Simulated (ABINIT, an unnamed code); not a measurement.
# Quasiparticle gap of LiHF2 (C2/m) in ABINIT, part 2 of 3

Aim: the G0W0 gap of LiHF2 (C2/m) on PBEsol, step by step.

ABINIT 10.8.3.22 (patched build); PBEsol and many-body steps on it, plane waves. Known limits of the many-body steps: not at the basis limit; coarse k mesh.

So far. Step 2 (Ground state): The gap is indirect, with the least direct gap 0.13 eV higher.

### Step 3. Bands along the symmetry lines

Level of this step: DFT, PBEsol, plane waves, norm-conserving pseudopotentials (ABINIT).

Levels along a band path, at the cheap level, show where the edges lie and whether the meshes to come will hold them.

Contents of run.abi:

```
acell 3*1.0 Angstrom
rprim 
  2.547496000000 -1.534899000000 0.000000000000
  2.547496000000 1.534899000000 0.000000000000
  -2.526944000000 -0.000000000000 4.201520000000
ntypat 3
znucl 3 1 9
natom 4
typat 1 2 3 3
xred 
  0.000000000000 0.000000000000 0.000000000000
  0.000000000000 0.000000000000 0.500000000000
  0.209803000000 0.209803000000 0.750702000000
  0.790197000000 0.790197000000 0.249298000000
pp_dirpath "pseudos"
pseudos "Li.upf, H.upf, F.upf"
ecut 36
iscf -2
irdden 1
kptopt 0
nkpt 76
kpt 
  0.00000000 0.00000000 0.00000000
  -0.04669799 0.04669799 0.00000000
  -0.09339598 0.09339598 0.00000000
  -0.14009397 0.14009397 0.00000000
  -0.18679196 0.18679196 0.00000000
  -0.23348995 0.23348995 0.00000000
  -0.28018794 0.28018794 0.00000000
  -0.32688593 0.32688593 0.00000000
  -0.37358392 0.37358392 -0.00000000
  -0.62641608 -0.37358392 0.00000000
  -0.61061407 -0.38938593 0.00000000
  -0.59481206 -0.40518794 0.00000000
  -0.57901005 -0.42098995 0.00000000
  -0.56320804 -0.43679196 0.00000000
  -0.54740603 -0.45259397 0.00000000
  -0.53160402 -0.46839598 0.00000000
  -0.51580201 -0.48419799 0.00000000
  -0.50000000 -0.50000000 0.00000000
  -0.43750000 -0.43750000 0.00000000
  -0.37500000 -0.37500000 0.00000000
  -0.31250000 -0.31250000 0.00000000
  -0.25000000 -0.25000000 0.00000000
  -0.18750000 -0.18750000 0.00000000
  -0.12500000 -0.12500000 0.00000000
  -0.06250000 -0.06250000 0.00000000
  0.00000000 0.00000000 0.00000000
  -0.06250000 -0.06250000 0.06250000
  -0.12500000 -0.12500000 0.12500000
  -0.18750000 -0.18750000 0.18750000
  -0.25000000 -0.25000000 0.25000000
  -0.31250000 -0.31250000 0.31250000
  -0.37500000 -0.37500000 0.37500000
  -0.43750000 -0.43750000 0.43750000
  -0.50000000 -0.50000000 0.50000000
  -0.52407588 -0.47592412 0.50000000
  -0.54815177 -0.45184823 0.50000000
  -0.57222765 -0.42777235 0.50000000
  -0.59630353 -0.40369647 0.50000000
  -0.62037942 -0.37962058 0.50000000
  -0.64445530 -0.35554470 0.50000000
  -0.66853119 -0.33146881 0.50000000
  -0.69260707 -0.30739293 0.50000000
  -0.30739293 0.30739293 0.50000000
  -0.26896881 0.26896881 0.50000000
  -0.23054470 0.23054470 0.50000000
  -0.19212058 0.19212058 0.50000000
  -0.15369647 0.15369647 0.50000000
  -0.11527235 0.11527235 0.50000000
  -0.07684823 0.07684823 0.50000000
  -0.03842412 0.03842412 0.50000000
  0.00000000 0.00000000 0.50000000
  0.00000000 0.00000000 0.43750000
  0.00000000 0.00000000 0.37500000
  0.00000000 0.00000000 0.31250000
  0.00000000 0.00000000 0.25000000
  0.00000000 0.00000000 0.18750000
  0.00000000 0.00000000 0.12500000
  0.00000000 0.00000000 0.06250000
  0.00000000 0.00000000 0.00000000
  -0.50000000 0.00000000 0.50000000
  -0.43750000 0.00000000 0.43750000
  -0.37500000 0.00000000 0.37500000
  -0.31250000 0.00000000 0.31250000
  -0.25000000 0.00000000 0.25000000
  -0.18750000 0.00000000 0.18750000
  -0.12500000 0.00000000 0.12500000
  -0.06250000 0.00000000 0.06250000
  0.00000000 0.00000000 0.00000000
  -0.06250000 0.00000000 0.00000000
  -0.12500000 0.00000000 0.00000000
  -0.18750000 0.00000000 0.00000000
  -0.25000000 0.00000000 0.00000000
  -0.31250000 0.00000000 0.00000000
  -0.37500000 0.00000000 0.00000000
  -0.43750000 0.00000000 0.00000000
  -0.50000000 0.00000000 -0.00000000
istwfk *1
nband 16
nbdbuf 2
tolwfr 1e-08
nstep 40
prtwf 0
prtvol 0
indata_prefix "in"
outdata_prefix "out"
tmpdata_prefix "tmp"
```

Command:

```console
$ abinit run.abi > log
```

Numbers of over 12 decimals in the logs are rounded to 6 here.

Log:

```text
.Version 10.8.3.22 of ABINIT. v10.8.2 released Aug 2026.

 Symmetries : space group C2/m (# 12); Bravais mC (1-face-center monocl.)
[... echo of the input left out ...]
== DATASET  1 ==================================================================
-   mpi_nproc: 1, omp_nthreads: -1 (-1 if OMP is not activated)

--- !DatasetInfo
iteration_state: {dtset: 1, }
dimensions: {natom: 4, nkpt: 76, mband: 16, nsppol: 1, nspinor: 1, nspden: 1, mpw: 2327, }
cutoff_energies: {ecut:  36.0, pawecutdg:  -1.0, }
electrons: {nelect:   1.80000000E+01, charge:   0.00000000E+00, occopt:   1.00000000E+00, tsmear:   1.00000000E-02, }

 Real(R)+Recip(G) space primitive vectors, cartesian coordinates (Bohr,Bohr^-1):
 R(1)=  4.8140697 -2.9005387  0.0000000  G(1)=  0.1038622 -0.1723818  0.0624664
 R(2)=  4.8140697  2.9005387  0.0000000  G(2)=  0.1038622  0.1723818  0.0624664
 R(3)= -4.7752321  0.0000000  7.9397221  G(3)=  0.0000000  0.0000000  0.1259490
 Unit cell volume ucvol=  2.2173096E+02 bohr^3
 Angles (23,13,12)=  1.16197186E+02  1.16197186E+02  6.21390048E+01 degrees

 getcut: wavevector=  0.0000  0.0000  0.0000  ngfft=  32  32  54
         ecut(hartree)=     36.000   => boxcut(ratio)=   2.10945

--- Pseudopotential description ------------------------------------------------
- Li Generated using ONCVPSP code by D. R. Hamann
-  3.00000   3.00000  180301                  znucl, zion, pspdat
12 -116133 1 -1 1944                          pspcod,pspxc,lmax,lloc,mmax
     nproj     2     2     0
  pspatm : epsatm=    2.60875052
         --- l  ekb(1:nproj) -->
             0   -4.855856   -1.482423
             1   -2.171544   -0.427615
 pspatm: atomic psp has been read  and splines computed

- H Generated using ONCVPSP code by D. R. Hamann
-  1.00000   1.00000  180301                  znucl, zion, pspdat
12 -116133 1 -1 1180                          pspcod,pspxc,lmax,lloc,mmax
     nproj     2     1     0
  pspatm : epsatm=    0.35585368
         --- l  ekb(1:nproj) -->
             0   -1.674911   -0.523609
             1   -0.494138
 pspatm: atomic psp has been read  and splines computed

- F Generated using ONCVPSP code by D. R. Hamann
-  9.00000   7.00000  180301                  znucl, zion, pspdat
12 -116133 2 -1 832                           pspcod,pspxc,lmax,lloc,mmax
     nproj     2     2     1
  pspatm : epsatm=    4.89824381
         --- l  ekb(1:nproj) -->
[...]
2   -2.394754
 pspatm: atomic psp has been read  and splines computed

--------------------------------------------------------------------------------

================================================================================
 prteigrs : about to open file out_EIG
 Non-SCF case, kpt    1 (  0.00000  0.00000  0.00000), residuals and eigenvalues=
  1.38E-09  8.53E-10  1.34E-09  4.16E-09  5.17E-09  2.14E-09  3.42E-09  3.66E-09
[...]
Non-SCF case, kpt    3 ( -0.09340  0.09340  0.00000), residuals and eigenvalues=
[...]
5.8132E-01  5.9504E-01  6.2356E-01  6.5631E-01
[...]
Non-SCF case, kpt   75 ( -0.43750  0.00000  0.00000), residuals and eigenvalues=
[...]
Non-SCF case, kpt   76 ( -0.50000  0.00000 -0.00000), residuals and eigenvalues=
[...]
-1.5606E+00 -8.4315E-01 -8.0705E-01 -2.5898E-01 -1.8092E-01 -1.4901E-01
 -1.3687E-01 -1.2937E-01 -1.0082E-01  3.9810E-01  4.2974E-01  4.4976E-01
[...]
--- !ResultsGS
iteration_state: {dtset: 1, }
comment   : Summary of ground state results
lattice_vectors:
- [  4.8140697,  -2.9005387,   0.0000000, ]
- [  4.8140697,   2.9005387,   0.0000000, ]
- [ -4.7752321,  -0.0000000,   7.9397221, ]
lattice_lengths: [   5.62036,    5.62036,    9.26510, ]
lattice_angles: [116.197, 116.197,  62.139, ] # degrees, (23, 13, 12)
lattice_volume:   2.2173096E+02
convergence: {deltae:  0.000E+00, res2:  0.000E+00, residm:  9.988E-09, diffor:  0.000E+00, }
etotal    :  -5.70206115E+01
entropy   :   0.00000000E+00
fermie    :  -9.54477673E-02
cartesian_stress_tensor: null
pressure_GPa: null
xred      :
- [  0.0000E+00,   0.0000E+00,   0.0000E+00, Li]
- [ -1.8873E-18,  -1.8873E-18,   5.0000E-01,  H]
- [  2.0980E-01,   2.0980E-01,   7.5070E-01,  F]
- [  7.9020E-01,   7.9020E-01,   2.4930E-01,  F]
cartesian_forces: null
force_length_stats: {min: null, max: null, mean: null, }

 Integrated electronic density in atomic spheres:
 ------------------------------------------------
 Atom  Sphere_radius  Integrated_density
[...]
================================================================================

 ----iterations are completed or convergence reached----

 Mean square residual over all n,k,spin=   40.859E-10; max=  99.880E-10
 reduced coordinates (array xred) for    4 atoms
[...]
0.209803000000      0.209803000000      0.750702000000
       0.790197000000      0.790197000000      0.249298000000

 cartesian coordinates (angstrom) at end:
[...]
3     -0.828037    -0.000000     3.154089
    4      3.396085     0.000000     1.047431
 length scales=  1.889726125908  1.889726125908  1.889726125908 bohr
              =  1.000000000000  1.000000000000  1.000000000000 angstroms
 prteigrs : about to open file out_EIG
 Eigenvalues (hartree) for nkpt=  76  k points:
 kpt#   1, nband= 16, wtk=  1.00000, kpt=  0.0000  0.0000  0.0000 (reduced coord)
[...]
kpt#   2, nband= 16, wtk=  1.00000, kpt= -0.0467  0.0467  0.0000 (reduced coord)
[...]
kpt#   3, nband= 16, wtk=  1.00000, kpt= -0.0934  0.0934  0.0000 (reduced coord)
[...]
kpt#  75, nband= 16, wtk=  1.00000, kpt= -0.4375  0.0000  0.0000 (reduced coord)
[...]
kpt#  76, nband= 16, wtk=  1.00000, kpt= -0.5000  0.0000  0.0000 (reduced coord)
  -1.56058   -0.84315   -0.80705   -0.25898   -0.18092   -0.14901   -0.13687   -0.12937
  -0.10082    0.39810    0.42974    0.44976    0.53047    0.56556    0.58549    0.62687

== END DATASET(S) ==============================================================
================================================================================

 -outvars: echo values of variables after computation  --------
            nband          16
             nkpt          76
          spgroup          12
 [... the other variables as echoed above ...]

 Calculation completed.
```

Numbers from this step:

| Quantity | Value |
| --- | --- |
| gap | 8.408 eV |
| k of the valence top | 0, 0, 0.5 |
| k of the conduction bottom | 0, 0, 0 |
| least direct gap | 8.531 eV |

The gap is 8.408 eV, +0.003 eV from the run before at this level.

The electronic bands at the labelled points (eV, zero at the top of the highest filled band):

| point | band 6 | band 7 | band 8 | band 9 | band 10 | band 11 | band 12 | band 13 |
| --- | --- | --- | --- | --- | --- | --- | --- | --- |
| Γ | -0.32 | -0.24 | -0.21 | -0.12 | 8.41 | 12.75 | 17.61 | 18.99 |
| C | -1.59 | -0.86 | -0.59 | -0.32 | 14.07 | 14.12 | 14.84 | 15.37 |
| jump to C2 | -1.59 | -0.86 | -0.59 | -0.32 | 14.07 | 14.12 | 14.84 | 15.37 |
| Y2 | -1.24 | -0.72 | -0.63 | -0.07 | 12.99 | 14.07 | 15.20 | 15.65 |
| Γ | -0.32 | -0.24 | -0.21 | -0.12 | 8.41 | 12.75 | 17.61 | 18.99 |
| M2 | -1.54 | -0.72 | -0.71 | -0.66 | 12.15 | 14.70 | 16.29 | 17.42 |
| D | -1.72 | -1.62 | -0.70 | -0.36 | 14.27 | 14.40 | 14.71 | 16.13 |
| jump to D2 | -1.72 | -1.62 | -0.70 | -0.36 | 14.27 | 14.40 | 14.71 | 16.13 |
| A | -0.53 | -0.42 | -0.11 | 0.00 | 9.59 | 12.28 | 17.04 | 19.19 |
| Γ | -0.32 | -0.24 | -0.21 | -0.12 | 8.41 | 12.75 | 17.61 | 18.99 |
| jump to L2 | -0.98 | -0.61 | -0.39 | -0.32 | 11.58 | 14.21 | 15.98 | 17.32 |
| Γ | -0.32 | -0.24 | -0.21 | -0.12 | 8.41 | 12.75 | 17.61 | 18.99 |
| V2 | -1.45 | -1.12 | -0.92 | -0.14 | 13.43 | 14.29 | 14.84 | 17.04 |

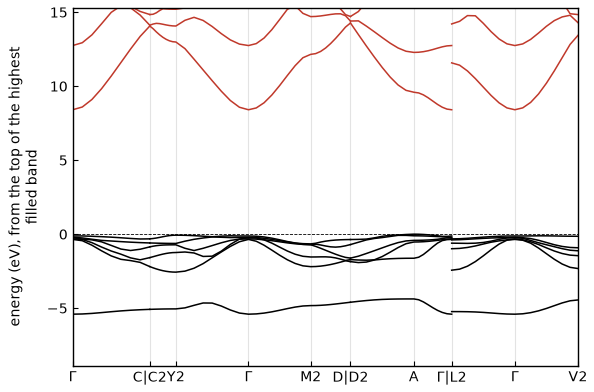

Electronic bands along the path; lines of filled and empty bands in two colours.

### Step 4. Empty states on the mesh, 4×4×2 mesh, 68 bands

The sums over transitions need many empty states on a uniform mesh; this step solves for them.

Contents of run.abi:

```
acell 3*1.0 Angstrom
rprim 
  2.547496000000 -1.534899000000 0.000000000000
  2.547496000000 1.534899000000 0.000000000000
  -2.526944000000 -0.000000000000 4.201520000000
ntypat 3
znucl 3 1 9
natom 4
typat 1 2 3 3
xred 
  0.000000000000 0.000000000000 0.000000000000
  0.000000000000 0.000000000000 0.500000000000
  0.209803000000 0.209803000000 0.750702000000
  0.790197000000 0.790197000000 0.249298000000
pp_dirpath "pseudos"
pseudos "Li.upf, H.upf, F.upf"
ecut 36
ngkpt 4 4 2
nshiftk 1
shiftk 0 0 0
kptopt 1
chksymbreak 0
iscf -2
irdden 1
istwfk *1
nband 68
nbdbuf 6
tolwfr 1e-09
nstep 60
prtvol 0
indata_prefix "in"
outdata_prefix "out"
tmpdata_prefix "tmp"
```

Command:

```console
$ abinit run.abi > log
```

Log:

```text
.Version 10.8.3.22 of ABINIT. v10.8.2 released Aug 2026.

 Symmetries : space group C2/m (# 12); Bravais mC (1-face-center monocl.)
[... echo of the input left out ...]
== DATASET  1 ==================================================================
-   mpi_nproc: 1, omp_nthreads: -1 (-1 if OMP is not activated)

--- !DatasetInfo
iteration_state: {dtset: 1, }
dimensions: {natom: 4, nkpt: 14, mband: 68, nsppol: 1, nspinor: 1, nspden: 1, mpw: 2327, }
cutoff_energies: {ecut:  36.0, pawecutdg:  -1.0, }
electrons: {nelect:   1.80000000E+01, charge:   0.00000000E+00, occopt:   1.00000000E+00, tsmear:   1.00000000E-02, }

 Real(R)+Recip(G) space primitive vectors, cartesian coordinates (Bohr,Bohr^-1):
 R(1)=  4.8140697 -2.9005387  0.0000000  G(1)=  0.1038622 -0.1723818  0.0624664
 R(2)=  4.8140697  2.9005387  0.0000000  G(2)=  0.1038622  0.1723818  0.0624664
 R(3)= -4.7752321  0.0000000  7.9397221  G(3)=  0.0000000  0.0000000  0.1259490
 Unit cell volume ucvol=  2.2173096E+02 bohr^3
 Angles (23,13,12)=  1.16197186E+02  1.16197186E+02  6.21390048E+01 degrees

 getcut: wavevector=  0.0000  0.0000  0.0000  ngfft=  32  32  54
         ecut(hartree)=     36.000   => boxcut(ratio)=   2.10945

--- Pseudopotential description ------------------------------------------------
- Li Generated using ONCVPSP code by D. R. Hamann
-  3.00000   3.00000  180301                  znucl, zion, pspdat
12 -116133 1 -1 1944                          pspcod,pspxc,lmax,lloc,mmax
     nproj     2     2     0
  pspatm : epsatm=    2.60875052
         --- l  ekb(1:nproj) -->
             0   -4.855856   -1.482423
             1   -2.171544   -0.427615
 pspatm: atomic psp has been read  and splines computed

- H Generated using ONCVPSP code by D. R. Hamann
-  1.00000   1.00000  180301                  znucl, zion, pspdat
12 -116133 1 -1 1180                          pspcod,pspxc,lmax,lloc,mmax
     nproj     2     1     0
  pspatm : epsatm=    0.35585368
         --- l  ekb(1:nproj) -->
             0   -1.674911   -0.523609
             1   -0.494138
 pspatm: atomic psp has been read  and splines computed

- F Generated using ONCVPSP code by D. R. Hamann
-  9.00000   7.00000  180301                  znucl, zion, pspdat
12 -116133 2 -1 832                           pspcod,pspxc,lmax,lloc,mmax
     nproj     2     2     1
  pspatm : epsatm=    4.89824381
         --- l  ekb(1:nproj) -->
[...]
2   -2.394754
 pspatm: atomic psp has been read  and splines computed

--------------------------------------------------------------------------------

================================================================================
 prteigrs : about to open file out_EIG
 Non-SCF case, kpt    1 (  0.00000  0.00000  0.00000), residuals and eigenvalues=
  1.04E-10  9.03E-11  4.23E-11  9.90E-11  6.06E-11  1.69E-10  9.50E-11  7.41E-11
  7.92E-11  1.90E-10  2.15E-10  4.54E-11  5.57E-10  5.00E-10  5.03E-10  3.12E-10
  1.61E-10  3.37E-11  7.07E-10  6.97E-10  1.23E-10  6.96E-10  7.84E-10  1.78E-10
[...]
6.21E-07  9.73E-05  6.87E-05  9.55E-05
 -1.5615E+00 -8.5973E-01 -8.0305E-01 -2.9430E-01 -1.0859E-01 -1.0728E-01
 -1.0442E-01 -1.0324E-01 -1.0010E-01  2.1342E-01  3.7287E-01  5.5164E-01
  6.0248E-01  6.0363E-01  6.3679E-01  7.4706E-01  8.3642E-01  8.5245E-01
[...]
2.5363E+00  2.5447E+00  2.6006E+00  2.6131E+00  2.7007E+00  2.7576E+00
  2.8114E+00  2.8488E+00  2.8553E+00  2.9024E+00  2.9248E+00  2.9617E+00
  2.9706E+00  2.9734E+00
 prteigrs : prtvol=0 or 1, do not print more k-points.

--- !ResultsGS
iteration_state: {dtset: 1, }
comment   : Summary of ground state results
lattice_vectors:
- [  4.8140697,  -2.9005387,   0.0000000, ]
- [  4.8140697,   2.9005387,   0.0000000, ]
- [ -4.7752321,  -0.0000000,   7.9397221, ]
lattice_lengths: [   5.62036,    5.62036,    9.26510, ]
lattice_angles: [116.197, 116.197,  62.139, ] # degrees, (23, 13, 12)
lattice_volume:   2.2173096E+02
convergence: {deltae:  0.000E+00, res2:  0.000E+00, residm:  9.947E-10, diffor:  0.000E+00, }
etotal    :  -5.70206115E+01
entropy   :   0.00000000E+00
fermie    :  -9.54477673E-02
cartesian_stress_tensor: null
pressure_GPa: null
xred      :
- [  0.0000E+00,   0.0000E+00,   0.0000E+00, Li]
- [ -1.8873E-18,  -1.8873E-18,   5.0000E-01,  H]
- [  2.0980E-01,   2.0980E-01,   7.5070E-01,  F]
- [  7.9020E-01,   7.9020E-01,   2.4930E-01,  F]
cartesian_forces: null
force_length_stats: {min: null, max: null, mean: null, }

 Integrated electronic density in atomic spheres:
 ------------------------------------------------
 Atom  Sphere_radius  Integrated_density
[...]
================================================================================

 ----iterations are completed or convergence reached----

 Mean square residual over all n,k,spin=   33.334E-11; max=  99.465E-11
 reduced coordinates (array xred) for    4 atoms
[...]
0.209803000000      0.209803000000      0.750702000000
       0.790197000000      0.790197000000      0.249298000000

 cartesian coordinates (angstrom) at end:
    1      0.000000     0.000000     0.000000
    2     -1.263472    -0.000000     2.100760
    3     -0.828037    -0.000000     3.154089
    4      3.396085     0.000000     1.047431
 length scales=  1.889726125908  1.889726125908  1.889726125908 bohr
              =  1.000000000000  1.000000000000  1.000000000000 angstroms
 prteigrs : about to open file out_EIG
 Eigenvalues (hartree) for nkpt=  14  k points:
 kpt#   1, nband= 68, wtk=  0.03125, kpt=  0.0000  0.0000  0.0000 (reduced coord)
[...]
2.39177    2.39417    2.44829    2.45026    2.46333    2.47582    2.53629    2.54467
   2.60056    2.61312    2.70074    2.75761    2.81141    2.84884    2.85526    2.90238
   2.92483    2.96166    2.97065    2.97343
 prteigrs : prtvol=0 or 1, do not print more k-points.

== END DATASET(S) ==============================================================
================================================================================

 -outvars: echo values of variables after computation  --------
            nband          68
             nkpt          14
          spgroup          12
 [... the other variables as echoed above ...]

 Calculation completed.
```

This step gave:

| Quantity | Value |
| --- | --- |
| gap | 8.408 eV |
| k of the valence top | 0, 0, 0.5 |
| k of the conduction bottom | 0, 0, 0 |
| least direct gap | 8.531 eV |
| k points computed | 14 |
| lowest point of the top converged band, above the valence top | 75.8272 eV |

On this mesh the gap is 8.408 eV.

(Continued in part 3 of 3.)

[Paths, hosts, dates, memory and timing lines, banners, echoed tables and standing remarks are left out of the program output.]

[Logs are printed without paths, hosts, clocks, repeated set-up lines and the standing remarks that a program may print on its own settings, such as how far it seeks lower states.]

[Runs of the session that timed out or met a known fault of the program may be left out.]

[Hosts, paths, dates, database ids (printed as entryN), source tags and the programs' standing remarks are cut or masked in the printed files.]

[G0W0 gaps are taken among the corrected bands and points alone; a level outside them can change the order at an edge.]

[Where the unnamed code stands beside ABINIT at settings called matched, ABINIT's density can come from a denser mesh and the files from another edition; pairs whose starting gaps differed by over 0.03 eV were left out, so agreement reads better than it is.]
